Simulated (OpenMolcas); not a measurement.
**Multiconfigurational calculation, with input and output: Er³⁺**

- system: Er³⁺, among 4 point charges of −1.5 e at 2.55 Å, tetrahedron (Td), whose field is part of the energies.
- method: state-averaged CASSCF, active space 11 electrons in the shell 4f, basis ANO-RCC-VDZP, DKH2 scalar Hamiltonian, spin-orbit coupling by RASSI with atomic mean-field integrals (OpenMolcas)

The input:
```
&GATEWAY
Coord
1

Er 0.0 0.0 0.0
Basis=ANO-RCC-VDZP
Group=NoSym
NoMove
AngMom=0.0 0.0 0.0
AMFI
XField
4 Angstrom 0
1.472243 1.472243 1.472243 -1.500000
1.472243 -1.472243 -1.472243 -1.500000
-1.472243 1.472243 -1.472243 -1.500000
-1.472243 -1.472243 1.472243 -1.500000
&SEWARD
&RASSCF
FileOrb=start.orb
Symmetry=1
Spin=4
nActEl=11 0 0
Inactive=27
Ras2=7
CIRoot=35 35 1
SDav=35
CIMx=300
Iter=120 100
PrWF=0.3
OrbListing=Nothing
MaxOrb=0
>>> COPY $Project.JobIph JOB001
&RASSCF
FileOrb=start.orb
Symmetry=1
Spin=2
nActEl=11 0 0
Inactive=27
Ras2=7
CIRoot=112 112 1
SDav=112
CIMx=300
Iter=120 100
PrWF=0.3
OrbListing=Nothing
MaxOrb=0
CIOnly
>>> COPY $Project.JobIph JOB002
&RASSI
NrOfJobIphs=2 30 73
1 2 3 4 5 6 7 8 9 10 11 12 13 14 15 16 17 18 19 20 21 22 23 24 25 26 27
28 29 30
1 2 3 4 5 6 7 8 9 10 11 12 13 14 15 16 17 18 19 20 21 22 23 24 25 26 27
28 29 30 31 32 33 34 35 36 37 38 39 40 41 42 43 44 45 46 47 48 49 50 51
52 53 54 55 56 57 58 59 60 61 62 63 64 65 66 67 68 69 70 71 72 73
IphNames
JOB001
JOB002
EJob
SpinOrbit
DIPRint=1.0
SOCoupling=1000.0
Subsets=2
Property=9
'ANGMOM' 1 'ANGMOM' 2 'ANGMOM' 3 'MLTPL  1' 1 'MLTPL  1' 2 'MLTPL  1' 3
'AMFI' 1 'AMFI' 2 'AMFI' 3
SOProperty=3
'ANGMOM' 1 'ANGMOM' 2 'ANGMOM' 3
```

The file start.orb holds starting orbitals from an earlier step. A driver script formed the levels outside the program, from RASSI's spin-orbit matrix and the active-space energies, averaged over the components of each term or state.

Run as:
```bash
OMP_NUM_THREADS=1 MOLCAS_MEM=2252 MOLCAS_PROJECT=a pymolcas a.inp > a.log  # once for each step of the input, in one work folder
```

The program's output (extracts):
```
--- SEWARD ---
Basis set label: ER.ANO-RCC...7S6P4D2F1G.

      Electronic valence basis set:
      ------------------
      Associated Effective Charge  68.000000 au
      Associated Actual Charge     68.000000 au
      Nuclear Model: Point charge

      Shell  nPrim  nBasis  Cartesian Spherical Contaminant
         s      25       7        X
         p      22       6        X
         d      15       4                 X
         f      11       2                 X
         g       4       1                 X
                  Relativistic Douglas-Kroll-Hess integrals:
                    - DKH order of Hamiltonian: 2
                    - DKH order of Properties : 0
                  Atomic mean-field integrals
--- RASSCF ---
Wave function specifications:
      -----------------------------

      Number of closed shell electrons          54
      Number of electrons in active shells      11
      Max number of holes in RAS1 space          0
      Max nr of electrons in RAS3 space          0
      Number of inactive orbitals               27
      Number of active orbitals                  7
      Number of secondary orbitals              34
      Spin quantum number                      1.5
      State symmetry                             1
Orbital specifications:
      -----------------------

      Symmetry species                           1
                                                 a
      Frozen orbitals                            0
      Inactive orbitals                         27
      Active orbitals                            7
      RAS1 orbitals                              0
      RAS2 orbitals                              7
      RAS3 orbitals                              0
      Secondary orbitals                        34
      Deleted orbitals                           0
      Number of basis functions                 68
      Number of CSFs                            35
      Number of root(s) required                35
      Iter CI   SX   CI       RASSCF       Energy    max ROT     max BLB   max BLB  Level Ln srch  Step   QN
          iter iter root      energy       change     param      element    value   shift minimum  type update
 Nr of preliminary CI iterations:   1
      Total energies have been shifted. Add               -13000.00 au
        1   1    7    0   -76.44736166    0.00E+00  -6.58E-02   29  54 1  3.68E-01*  0.00   0.00    SX    NO
        2   1    9    0   -76.48108622   -3.37E-02*  7.19E-02   31  56 1 -3.64E-01*  0.04   0.00    SX    NO
        3   1    7    0   -76.46606333    1.50E-02*  7.21E-02   33  58 1  4.00E-01*  0.00   0.00    SX    NO
        4   1    9    0   -76.47060919   -4.55E-03*  7.34E-02   31  56 1 -3.76E-01*  0.06   0.00    SX    NO
        5   1    7    0   -76.45850992    1.21E-02*  3.99E-02   33  58 1  4.13E-01*  0.00   0.49    SX   YES
        6   1    7    0   -76.59987919   -1.41E-01* -3.03E-03   31  56 1 -2.84E-02*  0.00   0.93    QN   YES
        7   1    6    0   -76.60065541   -7.76E-04*  5.74E-04   29  54 1  5.74E-03*  0.00   0.86    QN   YES
        8   1    5    0   -76.60068134   -2.59E-05*  4.13E-05   29  54 1  1.56E-04*  0.00   1.02    QN   YES
        9   1    4    0   -76.60068141   -6.66E-08*  8.63E-06   27  42 1  2.33E-05   0.00   1.14    QN   YES
       10   1    3    0   -76.60068141   -1.72E-09  -2.39E-06   25  44 1  3.46E-06   0.00   1.09    QN   YES
      Convergence after 10 iterations
       11   1    3    0   -76.60068141   -7.09E-11  -2.39E-06   26  41 1 -1.03E-06   0.00   1.09    QN   YES
      Natural orbitals and occupation numbers for root  1
      sym 1:   1.421998   1.584079   1.606767   1.388249   1.924141   1.270898   1.803868
      Natural orbitals and occupation numbers for root  2
      sym 1:   1.789787   1.697486   1.667515   1.816255   1.258720   1.270898   1.499340
      Natural orbitals and occupation numbers for root  3
      sym 1:   1.855592   1.151238   1.485018   1.921617   1.429269   1.522378   1.634888
::    RASSCF root number  1 Total energy: -13076.68357360
::    RASSCF root number  2 Total energy: -13076.68357360
::    RASSCF root number  3 Total energy: -13076.68354866
::    RASSCF root number  4 Total energy: -13076.68354866
::    RASSCF root number  5 Total energy: -13076.68354866
::    RASSCF root number  6 Total energy: -13076.68339845
::    RASSCF root number  7 Total energy: -13076.68329911
::    RASSCF root number  8 Total energy: -13076.68329911
::    RASSCF root number  9 Total energy: -13076.68329911
::    RASSCF root number 10 Total energy: -13076.68324255
::    RASSCF root number 11 Total energy: -13076.68324255
::    RASSCF root number 12 Total energy: -13076.68324255
::    RASSCF root number 13 Total energy: -13076.68319522
::    RASSCF root number 14 Total energy: -13076.60081920
::    RASSCF root number 15 Total energy: -13076.60081920
::    RASSCF root number 16 Total energy: -13076.60081920
::    RASSCF root number 17 Total energy: -13076.60068526
::    RASSCF root number 18 Total energy: -13076.60065162
::    RASSCF root number 19 Total energy: -13076.60065162
::    RASSCF root number 20 Total energy: -13076.60065162
::    RASSCF root number 21 Total energy: -13076.60035841
::    RASSCF root number 22 Total energy: -13076.55377776
::    RASSCF root number 23 Total energy: -13076.55377776
::    RASSCF root number 24 Total energy: -13076.55377776
::    RASSCF root number 25 Total energy: -13076.55333030
::    RASSCF root number 26 Total energy: -13076.55333030
::    RASSCF root number 27 Total energy: -13076.55323353
::    RASSCF root number 28 Total energy: -13076.55323353
::    RASSCF root number 29 Total energy: -13076.55323353
::    RASSCF root number 30 Total energy: -13076.55309551
--- RASSCF ---
Wave function specifications:
      -----------------------------

      Number of closed shell electrons          54
      Number of electrons in active shells      11
      Max number of holes in RAS1 space          0
      Max nr of electrons in RAS3 space          0
      Number of inactive orbitals               27
      Number of active orbitals                  7
      Number of secondary orbitals              34
      Spin quantum number                      0.5
      State symmetry                             1
Orbital specifications:
      -----------------------

      Symmetry species                           1
                                                 a
      Frozen orbitals                            0
      Inactive orbitals                         27
      Active orbitals                            7
      RAS1 orbitals                              0
      RAS2 orbitals                              7
      RAS3 orbitals                              0
      Secondary orbitals                        34
      Deleted orbitals                           0
      Number of basis functions                 68
      Number of CSFs                           112
      Number of root(s) required               112
      Iter CI   SX   CI       RASSCF       Energy    max ROT     max BLB   max BLB  Level Ln srch  Step   QN
          iter iter root      energy       change     param      element    value   shift minimum  type update
 Nr of preliminary CI iterations:   1
        1   1    0    0-13076.47578638    0.00E+00   0.00E+00   31  56 1 -1.16E-02*  0.00   0.00    SX    NO
      Natural orbitals and occupation numbers for root  1
      sym 1:   1.583962   1.549042   1.591565   1.523155   1.590129   1.577628   1.584519
      Natural orbitals and occupation numbers for root  2
      sym 1:   1.520243   1.583797   1.589383   1.592443   1.555284   1.576273   1.582577
      Natural orbitals and occupation numbers for root  3
      sym 1:   1.525633   1.584372   1.594354   1.550899   1.568091   1.597374   1.579277
::    RASSCF root number  1 Total energy: -13076.60214138
::    RASSCF root number  2 Total energy: -13076.60214138
::    RASSCF root number  3 Total energy: -13076.60214138
::    RASSCF root number  4 Total energy: -13076.60213883
::    RASSCF root number  5 Total energy: -13076.60213883
::    RASSCF root number  6 Total energy: -13076.60210801
::    RASSCF root number  7 Total energy: -13076.60210801
::    RASSCF root number  8 Total energy: -13076.60210801
::    RASSCF root number  9 Total energy: -13076.60210748
::    RASSCF root number 10 Total energy: -13076.60210748
::    RASSCF root number 11 Total energy: -13076.60210748
::    RASSCF root number 12 Total energy: -13076.57523142
::    RASSCF root number 13 Total energy: -13076.57523142
::    RASSCF root number 14 Total energy: -13076.57523142
::    RASSCF root number 15 Total energy: -13076.57515232
::    RASSCF root number 16 Total energy: -13076.57515232
::    RASSCF root number 17 Total energy: -13076.57512082
::    RASSCF root number 18 Total energy: -13076.57512082
::    RASSCF root number 19 Total energy: -13076.57512082
::    RASSCF root number 20 Total energy: -13076.57507887
::    RASSCF root number 21 Total energy: -13076.56093271
::    RASSCF root number 22 Total energy: -13076.56093271
::    RASSCF root number 23 Total energy: -13076.56093271
::    RASSCF root number 24 Total energy: -13076.56090426
::    RASSCF root number 25 Total energy: -13076.56090426
::    RASSCF root number 26 Total energy: -13076.56090426
::    RASSCF root number 27 Total energy: -13076.56069842
::    RASSCF root number 28 Total energy: -13076.56061901
::    RASSCF root number 29 Total energy: -13076.56061901
::    RASSCF root number 30 Total energy: -13076.56061901
--- RASSI ---
SPIN-FREE ENERGIES:
  (Shifted by EMIN (a.u.) =     -13076.6835736034)

 SF State       Relative EMIN(au)   Rel lowest level(eV)    D:o, cm**(-1)      L_eff

     1             0.0000000000        0.0000000000              0.0000         6.0
     2             0.0000000000        0.0000000000              0.0000         6.0
     3             0.0000249451        0.0006787896              5.4748         6.0
     4             0.0000249451        0.0006787896              5.4748         6.0
     5             0.0000249451        0.0006787896              5.4748         6.0
     6             0.0001751581        0.0047662949             38.4428         6.0
     7             0.0002744964        0.0074694287             60.2450         6.0
     8             0.0002744964        0.0074694287             60.2450         6.0
     9             0.0002744964        0.0074694287             60.2450         6.0
    10             0.0003310528        0.0090084064             72.6577         6.0
    11             0.0003310528        0.0090084064             72.6577         6.0
    12             0.0003310528        0.0090084064             72.6577         6.0
    13             0.0003783852        0.0102963845             83.0459         6.0
    31             0.0814322188        2.2158835577          17872.3062         5.0
    32             0.0814322188        2.2158835577          17872.3062         5.0
    33             0.0814322188        2.2158835577          17872.3062         5.0
    34             0.0814347693        2.2159529601          17872.8660         5.0
    35             0.0814347693        2.2159529601          17872.8660         5.0
    36             0.0814655915        2.2167916756          17879.6307         5.0
    37             0.0814655915        2.2167916756          17879.6307         5.0
    38             0.0814655915        2.2167916756          17879.6307         5.0
    39             0.0814661216        2.2168061008          17879.7470         5.0
    40             0.0814661216        2.2168061008          17879.7470         5.0
    41             0.0814661216        2.2168061008          17879.7470         5.0
    14             0.0827544039        2.2518620473          18162.4923         3.0
    15             0.0827544039        2.2518620473          18162.4923         3.0
    16             0.0827544039        2.2518620473          18162.4923         3.0
    17             0.0828883475        2.2555068401          18191.8895         0.0
    18             0.0829219847        2.2564221535          18199.2720         3.0
    19             0.0829219847        2.2564221535          18199.2720         3.0
    20             0.0829219847        2.2564221535          18199.2720         3.0
    21             0.0832151947        2.2644008035          18263.6242         3.0
    42             0.1083421875        2.9481411097          23778.3617         4.0
    43             0.1083421875        2.9481411097          23778.3617         4.0
    44             0.1083421875        2.9481411097          23778.3617         4.0
    45             0.1084212829        2.9502934072          23795.7211         4.0
    46             0.1084212829        2.9502934072          23795.7211         4.0
    47             0.1084527824        2.9511505511          23802.6344         4.0
    48             0.1084527824        2.9511505511          23802.6344         4.0
    49             0.1084527824        2.9511505511          23802.6344         4.0
Eigenvalues of complex Hamiltonian:
   -----------------------------------
  (Shifted by EMIN (a.u.) =     -13076.6835736034)

 SO State       Relative EMIN(au)   Rel lowest level(eV)    D:o, cm**(-1)     J-value

     1            -0.0370428157        0.0000000000              0.0000         6.0
     2            -0.0370428157        0.0000000000              0.0000         6.0
     3            -0.0370145440        0.0007693127              6.2049         5.2
     4            -0.0370145440        0.0007693127              6.2049         6.7
     5            -0.0370145440        0.0007693127              6.2049         5.2
     6            -0.0370145440        0.0007693127              6.2049         6.8
     7            -0.0369114461        0.0035747504             28.8323         6.0
     8            -0.0369114461        0.0035747504             28.8323         6.0
     9            -0.0367862400        0.0069817813             56.3119         6.4
    10            -0.0367862400        0.0069817814             56.3119         5.7
    11            -0.0367862400        0.0069817814             56.3119         5.6
    12            -0.0367862400        0.0069817813             56.3119         6.5
    13            -0.0367288761        0.0085427314             68.9018         6.3
    14            -0.0367288761        0.0085427314             68.9018         6.3
    15            -0.0367288761        0.0085427315             68.9018         5.8
    16            -0.0367288761        0.0085427315             68.9018         5.8
    17            -0.0066716368        0.8264418814           6665.7033         6.1
    18            -0.0066716368        0.8264418814           6665.7033         4.5
    19            -0.0066716368        0.8264418814           6665.7033         5.5
    20            -0.0066716368        0.8264418814           6665.7033         4.6
    21            -0.0066418726        0.8272518067           6672.2358         5.2
    22            -0.0066418726        0.8272518067           6672.2358         5.2
    23            -0.0065275695        0.8303621503           6697.3224         5.2
    24            -0.0065275695        0.8303621503           6697.3224         5.2
    25            -0.0064829955        0.8315750721           6707.1053         5.1
    26            -0.0064829955        0.8315750722           6707.1053         5.3
    27            -0.0064829955        0.8315750722           6707.1053         5.3
    28            -0.0064829955        0.8315750721           6707.1053         5.1
    29            -0.0064461417        0.8325779156           6715.1938         5.2
    30            -0.0064461417        0.8325779156           6715.1938         5.2
    31             0.0119237407        1.3324478795          10746.9169         3.4
    32             0.0119237407        1.3324478795          10746.9169         5.2
    33             0.0119237407        1.3324478795          10746.9169         5.2
    34             0.0119237407        1.3324478795          10746.9169         3.5
    35             0.0119651341        1.3335742506          10756.0017         4.4
    36             0.0119651341        1.3335742506          10756.0017         4.4
    37             0.0120401035        1.3356142740          10772.4556         4.9
    38             0.0120401035        1.3356142740          10772.4556         5.0
    39             0.0120401035        1.3356142741          10772.4556         3.8
    40             0.0120401035        1.3356142741          10772.4556         3.8
    41             0.0120649497        1.3362903718          10777.9087         4.4
Weights of the five most important spin-orbit-free states for each spin-orbit state.

 SO State  Total energy (au)           Spin-free states, spin, and weights
 -------------------------------------------------------------------------------------------------------
    1        -0.037043       1 1.5  0.2482    2 1.5  0.2482    5 1.5  0.1411    3 1.5  0.1411    4 1.5  0.1411
    2        -0.037043       1 1.5  0.2482    2 1.5  0.2482    5 1.5  0.1411    3 1.5  0.1411    4 1.5  0.1411
    3        -0.037015       3 1.5  0.2378    6 1.5  0.1609    1 1.5  0.1500    2 1.5  0.1500    4 1.5  0.1462
    4        -0.037015       5 1.5  0.2506    6 1.5  0.1609    2 1.5  0.1500    1 1.5  0.1500    4 1.5  0.1391
    5        -0.037015       3 1.5  0.2170    6 1.5  0.1609    1 1.5  0.1500    2 1.5  0.1500    5 1.5  0.1322
    6        -0.037015       4 1.5  0.2217    6 1.5  0.1609    5 1.5  0.1589    2 1.5  0.1500    1 1.5  0.1500
    7        -0.036911       4 1.5  0.1382    3 1.5  0.1382    5 1.5  0.1382    9 1.5  0.1224    7 1.5  0.1224
    8        -0.036911       4 1.5  0.1382    3 1.5  0.1382    5 1.5  0.1382    9 1.5  0.1224    7 1.5  0.1224
    9        -0.036786       7 1.5  0.1916    9 1.5  0.1512   12 1.5  0.1485    6 1.5  0.1350    8 1.5  0.1331
   10        -0.036786       8 1.5  0.1806   11 1.5  0.1597    9 1.5  0.1486    7 1.5  0.1468    6 1.5  0.1350
   11        -0.036786       8 1.5  0.1915    9 1.5  0.1664   11 1.5  0.1470    6 1.5  0.1350   10 1.5  0.1198
   12        -0.036786       7 1.5  0.1782    9 1.5  0.1684   12 1.5  0.1493    6 1.5  0.1350    8 1.5  0.1294
```

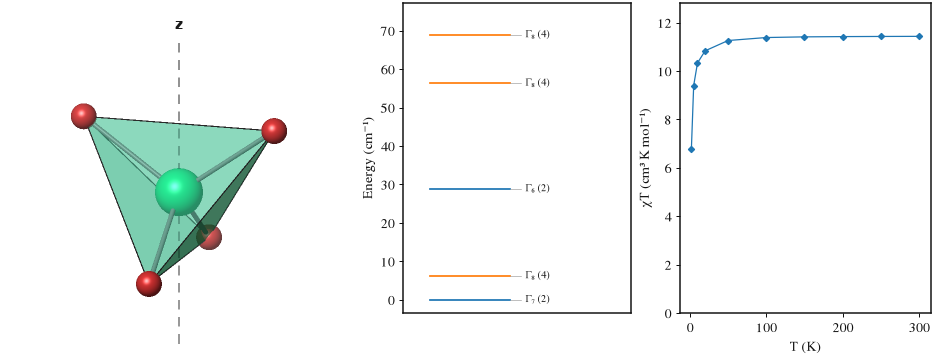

Figure 1. Er³⁺ (4f¹¹) among 4 point charges of −1.5 e at 2.55 Å, arranged as: tetrahedron (Td), with its levels and susceptibility. Labels give the representation in O, Td, D4 or D3 as the site allows (double group for half-integer spin) where it could be assigned and, in brackets, the degeneracy; spin-free states, where drawn, share the zero of the spin-orbit levels. Powder susceptibility by Van Vleck's formula. The ground level is Γ₇, a Kramers doublet, 98 % from states of spin multiplicity 4 (of the 112 states of multiplicity 2, 73 enter the spin-orbit step), effective J = 7.50, with |mJ| = 1/2 the largest share (52 %). Its principal g values are 5.99, 5.99 and 5.99, isotropic. The next level lies at 6.2 cm⁻¹ (Γ₈). The lowest J multiplet spreads over 69 cm⁻¹. χT is 6.77 cm³ K mol⁻¹ at 2 K and 11.4 at 300 K, an effective moment of 9.56 μB.

Summary:

| quantity | value |
| --- | --- |
| outcome | converged |
| energy of the lowest spin-free term | −13076.68357 hartree |
| energy of the lowest spin-orbit level | −13076.72062 hartree |
| largest spread among components of a term | 0.1 cm⁻¹ |
| hardware | 1 thread of Arm Neoverse V1, 24 GiB of memory available, shared host |
| wall time | 33 s |

Notes:

Without dynamic correlation the splittings between terms come out too large, often by 20 to 50 %. Limits: high states of lower spin left out of the spin-orbit mixing; point charges have no covalency; spin-free states above about 47,000 cm⁻¹ are left out of the spin-orbit step.
